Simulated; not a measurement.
# ZnS (F-43m): Si_S, q = +1

Wanted: the geometry of Si_S at charge +1 in ZnS (F-43m), and the states that it brings. We take a cell of 54 host atoms with 1 S taken out and 1 Si put in.

Calculated with an electronic-structure code; plane-wave PAW DFT, r2SCAN; relaxation and single points of a defect supercell at fixed charge in a uniform background.

### 1. The starting structure

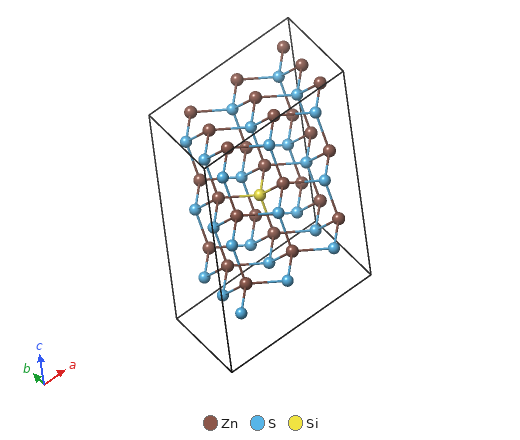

The cell as given, slightly off an axis (zinc brown, sulfur blue, silicon yellow).

The cell holds 54 atoms: 27 Zn, 26 S and 1 Si. Its edges and angles: a = 11.435 Å, b = 11.435 Å, c = 11.435 Å, α = 60.0°, β = 60.0°, γ = 60.0°. It derives from ZnS (space group F-43m). Nearest the centre at fractional (0.250, 0.583, 0.583): Si10 at 0.00 Å, Zn35 at 2.33 Å, Zn17 at 2.33 Å, Zn29 at 2.33 Å, Zn33 at 2.33 Å, S16 at 3.81 Å, S12 at 3.81 Å, S52 at 3.81 Å. The cell carries charge +1.

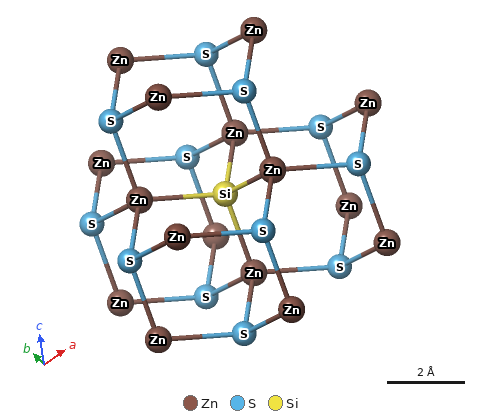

The atoms within 5 Å of the centre.

Coordinates:

```xyz
54
Lattice="0.0000 8.0855 8.0855 8.0855 0.0000 8.0855 8.0855 8.0855 0.0000" Properties=species:S:1:pos:R:3 pbc="T T T"
Zn    0.0000    0.0000    0.0000
S     4.0427    4.0427    4.0427
Zn    2.6952    2.6952    0.0000
S     6.7379    6.7379    4.0427
Zn    5.3903    5.3903    0.0000
S     9.4331    9.4331    4.0427
Zn    2.6952    0.0000    2.6952
S     6.7379    4.0427    6.7379
Zn    5.3903    2.6952    2.6952
Si    9.4331    6.7379    6.7379
Zn    8.0855    5.3903    2.6952
S    12.1282    9.4331    6.7379
Zn    5.3903    0.0000    5.3903
S     9.4331    4.0427    9.4331
Zn    8.0855    2.6952    5.3903
S    12.1282    6.7379    9.4331
Zn   10.7806    5.3903    5.3903
S    14.8234    9.4331    9.4331
Zn    0.0000    2.6952    2.6952
S     4.0427    6.7379    6.7379
Zn    2.6952    5.3903    2.6952
S     6.7379    9.4331    6.7379
Zn    5.3903    8.0855    2.6952
S     9.4331   12.1282    6.7379
Zn    2.6952    2.6952    5.3903
S     6.7379    6.7379    9.4331
Zn    5.3903    5.3903    5.3903
S     9.4331    9.4331    9.4331
Zn    8.0855    8.0855    5.3903
S    12.1282   12.1282    9.4331
Zn    5.3903    2.6952    8.0855
S     9.4331    6.7379   12.1282
Zn    8.0855    5.3903    8.0855
S    12.1282    9.4331   12.1282
Zn   10.7806    8.0855    8.0855
S    14.8234   12.1282   12.1282
Zn    0.0000    5.3903    5.3903
S     4.0427    9.4331    9.4331
Zn    2.6952    8.0855    5.3903
S     6.7379   12.1282    9.4331
Zn    5.3903   10.7806    5.3903
S     9.4331   14.8234    9.4331
Zn    2.6952    5.3903    8.0855
S     6.7379    9.4331   12.1282
Zn    5.3903    8.0855    8.0855
S     9.4331   12.1282   12.1282
Zn    8.0855   10.7806    8.0855
S    12.1282   14.8234   12.1282
Zn    5.3903    5.3903   10.7806
S     9.4331    9.4331   14.8234
Zn    8.0855    8.0855   10.7806
S    12.1282   12.1282   14.8234
Zn   10.7806   10.7806   10.7806
S    14.8234   14.8234   14.8234
```

The host's dielectric constants go in as inputs: 6.09 for the electrons alone, 9.21 with the ions, computed on the host (DFPT, PBEsol, on the r2SCAN cell), and a cell off the functional's own equilibrium shifts the ionic part.

The cell's shortest repeat is 11.4 Å.

The run is spin-polarised, with the moment locked to 3 μB.

### 2. Relaxing the atoms, r2SCAN

Random displacements of about 0.05 Å break the site symmetry at the start, so that the relaxation can reach a distorted minimum if there is one. Forces are taken at one point at (¼, ¼, ¼). The cell holds 1 electron fewer than the neutral one, with a uniform background that keeps it neutral on the whole. The moment is locked at 3 μB to get this spin state; other moments, where tried, are runs of their own.

File qp1_M3.relax/input.yaml:

```yaml
crystal:
  lattice:
    - [0.0, 2.69516123, 2.69516123]
    - [2.69516123, 0.0, 2.69516123]
    - [2.69516123, 2.69516123, 0.0]
  atoms:
    - { symbol: Zn, position: [0.0, 0.0, 0.0] }
    - { symbol: S, position: [0.75, 0.75, 0.75] }
  supercell: [3, 3, 3]
  defects: [{ substitution: { at: 9, symbol: Si } }]
total_charge: 1
basis:
  ecutwfc: 500
  xc_grid: 2
hamiltonian:
  xc: r2scan
  pseudopotentials: { kind: paw, paw: { folder: soft_1 } }
kpoints:
  mp_grid: { grid: [1, 1, 1], shift: [0.25, 0.25, 0.25] }
magnetization:
  spin_polarized: true
  initial_magnetization: 3
  spin_locking: { lock_magnetization: hard }
scf:
  occupations: { method: fixed }
  max_iter: 100
output:
  forces: true
  charged_corrections: { epsilon: 6.09, static_epsilon: 9.21 }
relax:
  f_tol: 0.02
  max_steps: 80
  random_displacement: { amplitude: 0.05, seed: 9279 }
checkpoint:
  write: "../qp1_M3.relax.run"
  compress: false
  write_wavefunctions: true
  write_every: 100000
```

Command:

```bash
> dft run input.yaml --threads 4 --pin off --max-ram 15073MiB --backend cpu --events-out ev --progress --plain --runs-dir out
```

Numbers of over 12 decimals in the logs are rounded to 6 here.

The log of the run:

```text
[... repeated set-up lines and file paths are left out, and long positions are rounded to six places ...]
Warning: This run holds its total moment fixed (magnetization.spin_locking.lock_magnetization: hard) and mixes its density by anderson or broyden (scf.mixing.algorithm, typed or taken by auto). [...]
Engine: dft, aarch64-unknown-linux-gnu
Pseudopotentials: kind: paw
Pseudopotential: Zn, paw, valence charge 12, recommended cutoff 500 eV (meta_gga), soft_1/Zn.paw
Pseudopotential: S, paw, valence charge 6, recommended cutoff 500 eV (meta_gga), soft_1/S.paw
Pseudopotential: Si, paw, valence charge 4, recommended cutoff 500 eV (meta_gga), soft_1/Si.paw
Functional definition: r2SCAN
  parameter k0 = 0.174
  parameter k1 = 0.065
  parameter a1 = 4.9479
  exchange = r2scan_x(k0 = k0, k1 = k1, a1 = a1)
  correlation = r2scan_c
Crystal: 54 atoms, lattice volume = 1057.178 Å³
Basis set: ecut = 500 eV, 26813 PW (Γ), exchange–correlation on 180×180×180 points (8 copies of the dense FFT grid, shifted against one another)
Bands: 297, of which v1, the nominal top of the filled ones, is band 242 counted from 1 (241 counted from 0)
Symmetry: 1 space group operations
k-points: 1
Non-local potential: Zn, projectors of the file, l = 0: 2, l = 1: 2, l = 2: 3, l = 3: 1
Non-local potential: S, projectors of the file, l = 0: 2, l = 1: 2, l = 2: 1
Non-local potential: Si, projectors of the file, l = 0: 2, l = 1: 2, l = 2: 1
PAW form: soft (Blöchl's): semilocal exchange-correlation on the pseudo side does not see the compensation charge
PAW frozen core: Zn, regenerated for the run's functional (the file was generated under x = pbe(κ = 0.804, μ = 0.219515), c = pbe(β = 0.066725))
PAW frozen core: S, regenerated for the run's functional (the file was generated under x = pbe(κ = 0.804, μ = 0.219515), c = pbe(β = 0.066725))
PAW frozen core: Si, regenerated for the run's functional (the file was generated under x = pbe(κ = 0.804, μ = 0.219515), c = pbe(β = 0.066725))
PAW one-centre angular grid: Zn, 590 points (default); XC on 160 Gauss nodes
PAW one-centre angular grid: S, 302 points (default); XC on 160 Gauss nodes
PAW one-centre angular grid: Si, 302 points (default); XC on 160 Gauss nodes
Initial density: superposition of atomic densities (chi_scale 0.1, normalization cell, long waves kept (reshape's long-wave potential 0.15 eV rms))
Starting moments: Σ|m| = 3 μB on 54 of 54 sites
Initial wavefunctions: pseudopotential atomic-orbital guess
Functional: x = r2scan, c = r2scan; τ floored in thin density (d = 2e-4 eV/Å³)
SCF iter   1: F=—  HF=-114037.347702 eV  |F-HF|=—  |Δ(HF+E_count)|=         —  Δρ=3.22e-2 (↑2.82e-2 ↓3.22e-2)  dr2=2.38e1  dr2_τ=9.40e-2  dr2_m=1.86e-1  M=3.000 μB ∫|m|=3.055 μB  β_m=1.20  ethr=3.10e-3  ⟨swp⟩=5.0  Hψ=2172  notcnv=0  defer=102
preconditioner: auto → Resta (q_TF=auto, 2.394 Å⁻¹)  ε∞=5.5  [insulator: Δε(μ)=0.100 eV  Ē_g=11.882 eV  n_scr=258 (ndim 8)  ℏωp=25.1 eV  f_vac=0.000  ε∞_Penn≈5.5]
spin=Collinear: Resta preconditioning applied to the charge; magnetization (m = ρ↑ − ρ↓) channel mixes plain (no charge-response kernel on spin).
SCF iter   2: F=—  HF=-114034.654158 eV  |F-HF|=—  |Δ(HF+E_count)|=    2.69e0  Δρ=1.71e-2 (↑1.71e-2 ↓1.64e-2)  dr2=7.58e0  dr2_τ=1.56e-2  dr2_m=2.73e-2  M=3.000 μB ∫|m|=3.308 μB  β_m=1.20  ethr=3.10e-3  ⟨swp⟩=2.5  Hψ=1034  notcnv=0  defer=105  κ⁻¹=1.0e0(r=1)
SCF iter   3: F=—  HF=-114034.433055 eV  |F-HF|=—  |Δ(HF+E_count)|=   2.21e-1  Δρ=7.27e-3 (↑6.92e-3 ↓7.27e-3)  dr2=1.81e0  dr2_τ=3.80e-3  dr2_m=1.20e-2  M=3.000 μB ∫|m|=3.287 μB  β_m=1.20  ethr=1.57e-3  ⟨swp⟩=3.0  Hψ=932  notcnv=0  defer=107  κ⁻¹=4.7e-2(r=2)
SCF iter   4: F=—  HF=-114034.413746 eV  |F-HF|=—  |Δ(HF+E_count)|=   1.93e-2  Δρ=3.01e-3 (↑2.55e-3 ↓3.01e-3)  dr2=2.69e-1  dr2_τ=1.03e-3  dr2_m=8.18e-3  M=3.000 μB ∫|m|=3.163 μB  β_m=1.20  ethr=3.74e-4  ⟨swp⟩=3.0  Hψ=1111  notcnv=0  defer=106  κ⁻¹=1.9e-2(r=3)
SCF iter   5: F=—  HF=-114034.510388 eV  |F-HF|=—  |Δ(HF+E_count)|=   9.66e-2  Δρ=1.96e-3 (↑1.96e-3 ↓1.80e-3)  dr2=8.93e-2  dr2_τ=3.05e-4  dr2_m=4.33e-4  M=3.000 μB ∫|m|=3.175 μB  β_m=1.20  ethr=5.56e-5  ⟨swp⟩=2.5  Hψ=932  notcnv=0  defer=107  κ⁻¹=2.5e-3(r=4)
SCF iter   6: F=—  HF=-114034.532591 eV  |F-HF|=—  |Δ(HF+E_count)|=   2.22e-2  Δρ=8.71e-4 (↑7.90e-4 ↓8.71e-4)  dr2=1.86e-2  dr2_τ=6.48e-5  dr2_m=2.39e-4  M=3.000 μB ∫|m|=3.202 μB  β_m=1.20  ethr=1.85e-5  ⟨swp⟩=2.5  Hψ=932  notcnv=0  defer=107  κ⁻¹=9.8e-4(r=5)
SCF iter   7: F=—  HF=-114034.530483 eV  |F-HF|=—  |Δ(HF+E_count)|=   2.11e-3  Δρ=2.54e-4 (↑2.45e-4 ↓2.54e-4)  dr2=1.37e-3  dr2_τ=1.40e-5  dr2_m=4.56e-5  M=3.000 μB ∫|m|=3.194 μB  β_m=1.20  ethr=3.85e-6  ⟨swp⟩=2.0  Hψ=930  notcnv=0  defer=107  κ⁻¹=1.0e-4(r=6)
SCF iter   8: F=—  HF=-114034.533133 eV  |F-HF|=—  |Δ(HF+E_count)|=   2.65e-3  Δρ=1.89e-4 (↑1.86e-4 ↓1.89e-4)  dr2=6.83e-4  dr2_τ=4.86e-6  dr2_m=1.11e-6  M=3.000 μB ∫|m|=3.187 μB  β_m=1.20  ethr=2.84e-7  ⟨swp⟩=2.5  Hψ=1028  notcnv=0  defer=107  κ⁻¹=2.3e-5(r=7)
SCF iter   9: F=—  HF=-114034.534803 eV  |F-HF|=—  |Δ(HF+E_count)|=   1.67e-3  Δρ=1.15e-4 (↑1.15e-4 ↓1.08e-4)  dr2=3.42e-4  dr2_τ=1.12e-6  dr2_m=2.15e-6  M=3.000 μB ∫|m|=3.186 μB  β_m=1.20  ethr=1.41e-7  ⟨swp⟩=2.0  Hψ=926  notcnv=0  defer=107  κ⁻¹=3.9e-6(r=8)
SCF iter  10: F=—  HF=-114034.535215 eV  |F-HF|=—  |Δ(HF+E_count)|=   4.12e-4  Δρ=4.65e-5 (↑4.21e-5 ↓4.65e-5)  dr2=9.59e-5  dr2_τ=2.20e-7  dr2_m=8.02e-7  M=3.000 μB ∫|m|=3.188 μB  β_m=1.20  ethr=7.09e-8  ⟨swp⟩=2.0  Hψ=913  notcnv=0  defer=107  κ⁻¹=4.1e-6(r=8)
SCF iter  11: F=—  HF=-114034.535188 eV  |F-HF|=—  |Δ(HF+E_count)|=   2.70e-5  Δρ=1.90e-5 (↑1.90e-5 ↓1.81e-5)  dr2=1.10e-5  dr2_τ=4.45e-8  dr2_m=2.58e-7  M=3.000 μB ∫|m|=3.188 μB  β_m=1.20  ethr=1.98e-8  ⟨swp⟩=2.0  Hψ=775  notcnv=0  defer=107  κ⁻¹=7.5e-6(r=8)
SCF iter  12: F=-114034.535197 eV  HF=-114034.535186 eV  |F-HF|=1.12e-5  |Δ(HF+E_count)|=   2.39e-6  Δρ=1.50e-5 (↑1.50e-5 ↓1.49e-5)  dr2=3.24e-6  dr2_τ=1.53e-8  dr2_m=5.53e-9  M=3.000 μB ∫|m|=3.188 μB  ethr=2.07e-9  ⟨swp⟩=4.0  Hψ=1999  notcnv=0
SCF 1 converged in 12 iterations: F = -114034.535197 eV  dr2 = 3.24e-6
  greatest PAW one-centre occupation: 0.984 electrons in one spin orbital (limit 2), on the Zn atom at site 32 (counted from 0), in its partial waves of l = 2
relax step   1: F+E_penalty+E_count = -114034.53519674 eV  Δ(F+E_penalty+E_count) = +0.000e0 eV  max|allowed force component| = 1.014e0 eV/Å  Δτ_max = 0.0000 Å  (12 SCF iters, dr2 threshold 1.00e-5 eV, accepted)
[... the SCF cycles and remarks between the steps are left out from here to the last step ...]
[...]
SCF iter   5: F=—  HF=-114035.504174 eV  |F-HF|=—  |Δ(HF+E_count)|=   6.55e-4  Δρ=1.70e-5 (↑1.70e-5 ↓1.58e-5)  dr2=2.14e-5  dr2_τ=2.72e-8  dr2_m=1.25e-7  M=3.000 μB ∫|m|=3.174 μB  β_m=1.20  ethr=9.73e-9  ⟨swp⟩=2.0  Hψ=911  notcnv=0  defer=101  κ⁻¹=1.3e-3(r=4)
SCF iter   6: F=—  HF=-114035.504174 eV  |F-HF|=—  |Δ(HF+E_count)|=   7.09e-8  Δρ=8.80e-6 (↑7.45e-6 ↓8.80e-6)  dr2=3.86e-6  dr2_τ=8.42e-9  dr2_m=1.29e-7  M=3.000 μB ∫|m|=3.174 μB  β_m=1.20  ethr=4.43e-9  ⟨swp⟩=2.0  Hψ=924  notcnv=0  defer=101  κ⁻¹=3.9e-4(r=5)
SCF iter   7: F=—  HF=-114035.504174 eV  |F-HF|=—  |Δ(HF+E_count)|=   2.26e-9  Δρ=3.73e-6 (↑3.71e-6 ↓3.73e-6)  dr2=7.76e-7  dr2_τ=2.96e-9  dr2_m=7.34e-9  M=3.000 μB ∫|m|=3.174 μB  β_m=1.20  ethr=8.00e-10  ⟨swp⟩=2.5  Hψ=939  notcnv=0  defer=101  κ⁻¹=6.3e-5(r=6)
SCF iter   8: F=—  HF=-114035.504174 eV  |F-HF|=—  |Δ(HF+E_count)|=   2.13e-7  Δρ=2.28e-6 (↑2.28e-6 ↓2.19e-6)  dr2=2.05e-7  dr2_τ=7.80e-10  dr2_m=4.96e-9  M=3.000 μB ∫|m|=3.174 μB  β_m=1.20  ethr=1.61e-10  ⟨swp⟩=3.0  Hψ=1141  notcnv=0  defer=101  κ⁻¹=1.9e-5(r=7)
SCF iter   9: F=—  HF=-114035.504174 eV  |F-HF|=—  |Δ(HF+E_count)|=   1.41e-7  Δρ=1.04e-6 (↑1.03e-6 ↓1.04e-6)  dr2=4.62e-8  dr2_τ=1.28e-10  dr2_m=1.12e-9  M=3.000 μB ∫|m|=3.174 μB  β_m=1.20  ethr=2.07e-11  ⟨swp⟩=4.0  Hψ=1999  notcnv=0  κ⁻¹=3.3e-6(r=8)
SCF iter  10: F=-114035.504175 eV  HF=-114035.504175 eV  |F-HF|=7.42e-9  |Δ(HF+E_count)|=   1.81e-8  Δρ=6.24e-7 (↑6.24e-7 ↓6.08e-7)  dr2=1.89e-8  dr2_τ=4.43e-11  dr2_m=2.41e-10  M=3.000 μB ∫|m|=3.174 μB  ethr=9.56e-12  ⟨swp⟩=4.0  Hψ=1907  notcnv=0
SCF 4 converged in 10 iterations: F = -114035.504175 eV  dr2 = 1.89e-8
relax step   4: F+E_penalty+E_count = -114035.50417450 eV  Δ(F+E_penalty+E_count) = -3.692e-3 eV  max|allowed force component| = 1.486e-2 eV/Å  Δτ_max = 0.0143 Å  (10 SCF iters, accepted)
NSCF: frozen V_eff on 1 k-points
the band table was solved once a step of the walk had ended and its energy, with any forces and stress, was formed, with the checks that follow a solve (2660 applications of the Hamiltonian). They found nothing against the state; [...]
iter 1 solved again at ethr=3.94e-12 eV; its pass at ethr=3.10e-3 eV (dr2=1.90e-8 eV) is discarded
SCF iter   1: F=—  HF=-114035.504175 eV  |F-HF|=—  |Δ(HF+E_count)|=         —  Δρ=6.24e-7 (↑6.24e-7 ↓6.08e-7)  dr2=1.88e-8  dr2_τ=4.43e-11  dr2_m=2.41e-10  M=3.000 μB ∫|m|=3.174 μB  β_m=1.20  ethr=3.94e-12  ⟨swp⟩=2.0  Hψ=2133  notcnv=0
SCF iter   2: F=-114035.504175 eV  HF=-114035.504175 eV  |F-HF|=2.62e-10  |Δ(HF+E_count)|=   5.31e-9  Δρ=4.66e-7 (↑4.63e-7 ↓4.66e-7)  dr2=1.19e-8  dr2_τ=2.47e-11  dr2_m=1.85e-11  M=3.000 μB ∫|m|=3.174 μB  ethr=3.90e-12  ⟨swp⟩=2.5  Hψ=1086  notcnv=0
SCF 5 converged in 2 iterations: F = -114035.504175 eV  dr2 = 1.19e-8
NSCF: frozen V_eff on 1 k-points
the band table was solved once a step of the walk had ended and its energy, with any forces and stress, was formed, with the checks that follow a solve (1809 applications of the Hamiltonian). They found nothing against the state; [...]
SCF converged after 2 iterations
Stability not checked: this state was not tested for a lower state beside it, because the mixer in use, unlike msr1, does not test its closes by its own steps (another_mixer; see scf.mixing.algorithm and scf.lower_state_search)
Magnetization: 3.0000 μB (243.0000 up, 240.0000 down)
Absolute magnetization: 3.1778 μB (∫|ρ↑−ρ↓|, with the PAW one-centre terms)
Spin contamination: 0.0084 ħ² per cell (⟨S²⟩ above its minimum at these occupations)
Per-site moments (μB) at R_I (Å): [(-2.0160079757838907e-5, 0.958098), (0.00162884, 0.957021), (0.000272525, 0.953750), [... 51 left out ...]
Free energy (F): -114035.504175 eV
Harris-Foulkes:  -114035.504175 eV  (|F-HF|=2.62e-10)
Internal energy: -114035.504175 eV  (E = F + TS)
E sigma→0 (E₀):  -114035.504175 eV
Fermi energy:    5.892987 (↑ 5.892987, ↓ 5.480168) eV
--- Per-component energies (eV) ---
  E_band       = -35.720150
  E_kinetic    = 6731.974176
  E_local      = -61418.352709  (includes V_loc(G=0)·N_el)
  E_nonlocal   = 23218.897543
  E_hartree    = 23514.836995
  E_xc         = -4117.192780
  E_vxc        = -3743.437548  (∫ρ·V_xc dr)
  E_paw        = -68296.186070  (= ΣΔE_a)
  E_vpaw       = -12035.870215  (= ΣTr[D̂ρ^β])
  E_aug_tail   = 0.001902  (compensation charges beyond the density's cutoff)
  E_vtau       = 181.395517  (kinetic-family band-sum trace: ∫τ·v_τ [+ j·A + Jᵃ·Aᵃ] dr)
  E_ewald      = -33661.622209
  E_core_change = -7.861023  (= ΣΔE_core)
  E_smearing   = -0.000000  (= −TS)
  E_closure    = -0.000000  (closes the sum)
  E_deformation_potential = 11.934332  (in the stress; not in F)
  Σ components = -114035.504175   (vs F -114035.504175, Δ=0.00e0)
--- Forces (eV/Å), atoms counted from 1 ---
  atom   1  Zn    -0.00865471     0.00161820     0.00544930
  atom   2  S     -0.00152682    -0.00329079    -0.00150021
  [... 7 atoms left out ...]
  atom  10  Si     0.00150457     0.01081024     0.00202590
  [... 1 atom left out ...]
  atom  12  S     -0.01128915    -0.01445361     0.00157796
  [... 3 atoms left out ...]
  atom  16  S     -0.00932079     0.00368667    -0.00823955
  atom  17  Zn    -0.00136850     0.00005107    -0.00204174
  [... 10 atoms left out ...]
  atom  28  S     -0.00461308    -0.01484626    -0.01306432
  atom  29  Zn    -0.00159398    -0.00135724     0.00013326
  [... 3 atoms left out ...]
  atom  33  Zn     0.00016523     0.00868272    -0.00449562
  [... 1 atom left out ...]
  atom  35  Zn     0.00273910     0.00942821     0.00353682
  [... 12 atoms left out ...]
  atom  48  S     -0.00111583     0.00133562     0.00689221
  [... 3 atoms left out ...]
  atom  52  S      0.00020773     0.00213342    -0.00007913
  [... 2 atoms left out ...]
  max |Σ_I F_I| component: 1.02e-3 eV/Å
--- Charged-cell corrections in eV (Makov–Payne, q = +1.000 e, ε = 9.210) ---
  F (periodic)     = -114035.504175  (uncorrected; the corrections below are reported, never added to it)
  E_corr1          = +0.221642  (monopole, q²α_M/2εL)
  F Makov-Payne    = -114035.282532  (F + E_corr1; no measured alignment; for a localised charge, not one spread in a band: unchecked)
  no potential alignment in this run, which stands beside a crystal: run the host's input off dft write-host-input, and read the two finished runs by dft place-levels (neither reads a slab, a wire or a sheet, whose cell leaves a vacuum)
--- Band table (eV) ---
  k-point 0 ↑: bands = ["-8.0741", "-7.7029", "-7.5362", "-7.5357", [... 289 left out ...] "12.7674", "12.8983", "12.8990", "12.9210"]
  k-point 0 ↓: bands = ["-8.0332", "-7.6578", "-7.4762", "-7.4758", [... 289 left out ...] "12.8729", "12.9324", "12.9327", "12.9935"]
--- Relaxed structure (4 steps of the walk, 4 accepted, 0 SCFs on fresh bases) ---
  F+E_penalty+E_count = -114035.50417450 eV   max|allowed force component| = 1.486e-2 eV/Å
  atoms:
    - { symbol: Zn, position: [-0.001419, -0.000125, 0.001071] }
    - { symbol: S, position: [0.249539, 0.250122, 0.251282] }
    [... 7 atoms left out ...]
    - { symbol: Si, position: [0.249034, 0.582723, 0.583360] }
    [... 1 atom left out ...]
    - { symbol: S, position: [0.248843, 0.582252, 0.919742] }
    [... 3 atoms left out ...]
    - { symbol: S, position: [0.248687, 0.918619, 0.583407] }
    - { symbol: Zn, position: [-0.018174, 0.672392, 0.673454] }
    [... 10 atoms left out ...]
    - { symbol: S, position: [0.585051, 0.582289, 0.583416] }
    - { symbol: Zn, position: [0.338847, 0.315353, 0.673552] }
    [... 3 atoms left out ...]
    - { symbol: Zn, position: [0.338921, 0.672518, 0.316019] }
    [... 1 atom left out ...]
    - { symbol: Zn, position: [0.338920, 0.672582, 0.673627] }
    [... 12 atoms left out ...]
    - { symbol: S, position: [0.915644, 0.582480, 0.920102] }
    [... 3 atoms left out ...]
    - { symbol: S, position: [0.915511, 0.919013, 0.583556] }
    [... 2 atoms left out ...]
```

It took 5.5 min on 4 threads of Arm Neoverse V1, shared host; peak memory 4.9 GiB.

[end of part 1 of 2]

[Logs are printed without paths, hosts, clocks, repeated set-up lines and the standing remarks that a program may print on its own settings, such as how far it seeks lower states.]

[Hosts, paths, dates, database ids (printed as entryN), source tags and the programs' standing remarks are cut or masked in the printed files.]

[A defect's name tells the site on which it was built; relaxed atoms can leave that site.]

[For some hosts the program warned that the k-mesh of the response run may be too coarse for force constants and the static dielectric constant; such warnings are not shown here.]
